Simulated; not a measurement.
Run report: HF, geometry relaxation

HF, computed with RKS PBE0-D4/def2-TZVP.

Figures and captions count atoms from 1; the log counts them from 0 in places.

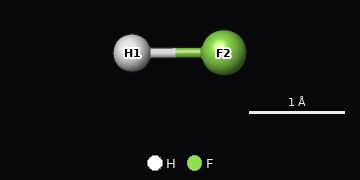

*The structure as given in the input (ball-and-stick view, seen on its broad side; atoms are numbered from 1 in the order of the input).*

Bond lengths as drawn: F–H 0.97 Å.

The input:
```yaml
crystal:
  periodic: [false, false, false]
  atoms:
    - {symbol: H, position_ang: [1.110092, 1.265219, 0.060083]}
    - {symbol: F, position_ang: [0.448093, 1.960485, 0.201941]}
basis:
  gaussian: {orbitals: def2-TZVP}
hamiltonian: {xc: pbe0, dispersion: d4}
relax: {f_tol: 0.005, max_steps: 200}
```

Run on 4 threads of Intel Xeon @ 2.50GHz, 180 GiB of memory available, shared host.

Launched with:
```bash
dft run in.yaml --threads 4 --pin off --events-out ev --progress --plain --max-ram 9574MiB
```

Log:
```
Functional definition: PBE0
  name "PBE0"
  cite "Adamo & Barone, J. Chem. Phys. 110, 6158 (1999) doi:10.1063/1.478522"
  cite "Perdew, Burke & Ernzerhof, Phys. Rev. Lett. 77, 3865 (1996) doi:10.1103/PhysRevLett.77.3865"
  parent pbe
  parameter a = 0.25
  parameter kappa = 0.804
  parameter beta = 0.06672455060314922
  exchange = (1 - a)*pbe_x(kappa = kappa, mu = beta*pi^2/3) + a*exact_x
  correlation = pbe_c(beta = beta)
200 factors; their error is unknown
mean field evaluation 1: about -2730.3370 eV, gradient 3.1e1 eV
mean field evaluation 2: about -2728.8584 eV, gradient 4.7e1 eV
mean field evaluation 4: about -2731.7207 eV, gradient 1.5e-1 eV
mean field evaluation 8: about -2731.7333 eV, gradient 1.4e-3 eV
mean field -2731.73326812 eV, -100.3893459682 hartree, gradient 7.0e-6 eV, S^2 0.000000; 0 other end points of the search recorded, 0 dependent functions left out
the calculation of the forces begins
reference -2731.73327722 eV, -100.3893463024 hartree; 5, 5 occupied and 32, 32 virtual orbitals, 200 factors
relax step   1: F+E_penalty+E_count = -2731.73479790 eV  Δ(F+E_penalty+E_count) = +0.000e0 eV  max|allowed force component| = 1.832e0 eV/Å  Δτ_max = 0.0000 Å  (21 SCF iters, accepted)
these checks for a lower state are left out or cut short: starts, cluster_reference, orbital_swaps, neighbouring_geometries, increment
200 factors; their error is unknown
mean field evaluation 16: about -2731.7976 eV, gradient 1.9e-1 eV
mean field -2731.79763011 eV, -100.3917112277 hartree, gradient 2.5e-5 eV, S^2 0.000000; 0 other end points of the search recorded, 0 dependent functions left out
the calculation of the forces begins
reference -2731.79763872 eV, -100.3917115441 hartree; 5, 5 occupied and 32, 32 virtual orbitals, 200 factors
relax step   2: F+E_penalty+E_count = -2731.79914725 eV  Δ(F+E_penalty+E_count) = -6.435e-2 eV  max|allowed force component| = 4.894e-1 eV/Å  Δτ_max = 0.0193 Å  (24 SCF iters, accepted)
these checks for a lower state are left out or cut short: starts, cluster_reference, orbital_swaps, neighbouring_geometries, increment
200 factors; their error is unknown
mean field -2731.80161842 eV, -100.3918577955 hartree, gradient 2.5e-5 eV, S^2 0.000000; 0 other end points of the search recorded, 0 dependent functions left out
the calculation of the forces begins
reference -2731.80162684 eV, -100.3918581046 hartree; 5, 5 occupied and 32, 32 virtual orbitals, 200 factors
relax step   3: F+E_penalty+E_count = -2731.80313118 eV  Δ(F+E_penalty+E_count) = -3.984e-3 eV  max|allowed force component| = 7.180e-2 eV/Å  Δτ_max = 0.0067 Å  (25 SCF iters, accepted)
these checks for a lower state are left out or cut short: starts, cluster_reference, orbital_swaps, neighbouring_geometries, increment
200 factors; their error is unknown
mean field evaluation 32: about -2731.8017 eV, gradient 1.9e-1 eV
mean field -2731.80169576 eV, -100.3918606376 hartree, gradient 2.5e-5 eV, S^2 0.000000; 0 other end points of the search recorded, 0 dependent functions left out
the calculation of the forces begins
reference -2731.80170421 eV, -100.3918609479 hartree; 5, 5 occupied and 32, 32 virtual orbitals, 200 factors
relax step   4: F+E_penalty+E_count = -2731.80320918 eV  Δ(F+E_penalty+E_count) = -7.800e-5 eV  max|allowed force component| = 1.594e-2 eV/Å  Δτ_max = 0.0010 Å  (25 SCF iters, accepted)
these checks for a lower state are left out or cut short: starts, cluster_reference, orbital_swaps, neighbouring_geometries, increment
200 factors; their error is unknown
mean field -2731.80169985 eV, -100.3918607876 hartree, gradient 2.5e-5 eV, S^2 0.000000; 0 other end points of the search recorded, 0 dependent functions left out
the calculation of the forces begins
reference -2731.80170828 eV, -100.3918610976 hartree; 5, 5 occupied and 32, 32 virtual orbitals, 200 factors
relax step   5: F+E_penalty+E_count = -2731.80321312 eV  Δ(F+E_penalty+E_count) = -3.938e-6 eV  max|allowed force component| = 3.006e-3 eV/Å  Δτ_max = 0.0002 Å  (25 SCF iters, accepted)
200 factors; their error is unknown
mean field evaluation 64: about -2731.8017 eV, gradient 6.9e-6 eV
```

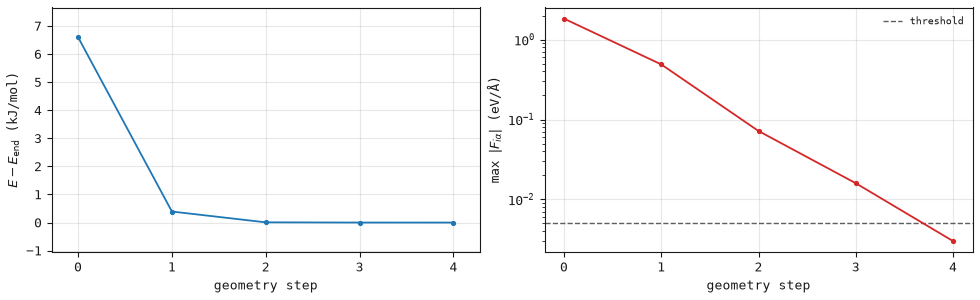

*Progress of the relaxation, step by step (the first geometry is step 0 here and step 1 in the log).*

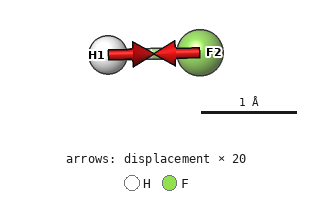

*The starting structure with the displacements as red arrows, magnified 20 times (ball-and-stick view, seen at a tilt). The two geometries are laid on each other by the best rigid fit.*

The largest moves after the best rigid fit, 0.025 Å, are those of H1 and F2. By element the largest moves are H 0.025 Å, F 0.025 Å. Among the contacts that change: H1–F2 0.970 → 0.920 Å. Over 4 geometry steps the energy falls by 6.60 kJ/mol. Largest force component: 1.8 eV/Å at the start, 0.003 eV/Å at the end. (Atoms are counted from 1 in the order of the input.)

```
mean field -2731.80169985 eV, -100.3918607876 hartree, gradient 2.5e-5 eV, S^2 0.000000; 1 other end points of the search recorded, 0 dependent functions left out
the calculation of the forces begins
reference -2731.80170828 eV, -100.3918610976 hartree; 5, 5 occupied and 32, 32 virtual orbitals, 200 factors
Total energy: -2731.80322155 eV, -100.3919167093 hartree
Atom 0 at     1.092881     1.283295     0.063771 Å, force     0.002862    -0.003006    -0.000613 eV/Å
Atom 1 at     0.465304     1.942409     0.198253 Å, force    -0.002862     0.003006     0.000613 eV/Å
Dipole moment:     0.273411    -0.287151    -0.058589 e Å
```

Trajectory as extended XYZ (Å, eV, eV/Å), 5 frames, from step=1 to step=5:
```
2
Properties=species:S:1:pos:R:3:forces:R:3 step=1 energy=-2731.73480
H     1.1101    1.2652    0.0601   -1.7444   1.8320   0.3738
F     0.4481    1.9605    0.2019    1.7444  -1.8320  -0.3738
2
Properties=species:S:1:pos:R:3:forces:R:3 step=2 energy=-2731.79915
H     1.0969    1.2791    0.0629   -0.4659   0.4894   0.0998
F     0.4613    1.9466    0.1991    0.4659  -0.4894  -0.0998
2
Properties=species:S:1:pos:R:3:forces:R:3 step=3 energy=-2731.80313
H     1.0923    1.2839    0.0639    0.0684  -0.0718  -0.0146
F     0.4658    1.9418    0.1981   -0.0684   0.0718   0.0146
2
Properties=species:S:1:pos:R:3:forces:R:3 step=4 energy=-2731.80321
H     1.0930    1.2831    0.0637   -0.0152   0.0159   0.0033
F     0.4652    1.9426    0.1983    0.0152  -0.0159  -0.0033
2
Properties=species:S:1:pos:R:3:forces:R:3 step=5 energy=-2731.80321
H     1.0929    1.2833    0.0638    0.0029  -0.0030  -0.0006
F     0.4653    1.9424    0.1983   -0.0029   0.0030   0.0006
```

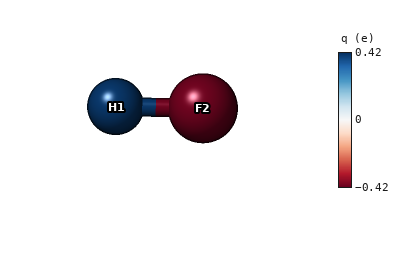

*Mulliken charges, as the colour of each atom (ball-and-stick view, seen at a tilt; atoms are numbered from 1 in the order of the input).*

By element: H +0.40 and F −0.40 e.

Results in brief:

```csv
quantity,value
outcome,converged
total energy,−2731.8032 eV
mean-field energy,−2731.8017 eV
dispersion energy,−0.0015 eV
SCF solution under orbital rotations,stable
largest force (length of the vector) at the end,0.004 eV/Å
dipole moment,1.93 D
wall time,1.3 s (CPU time 3 s)
peak memory,0.4 GiB
```
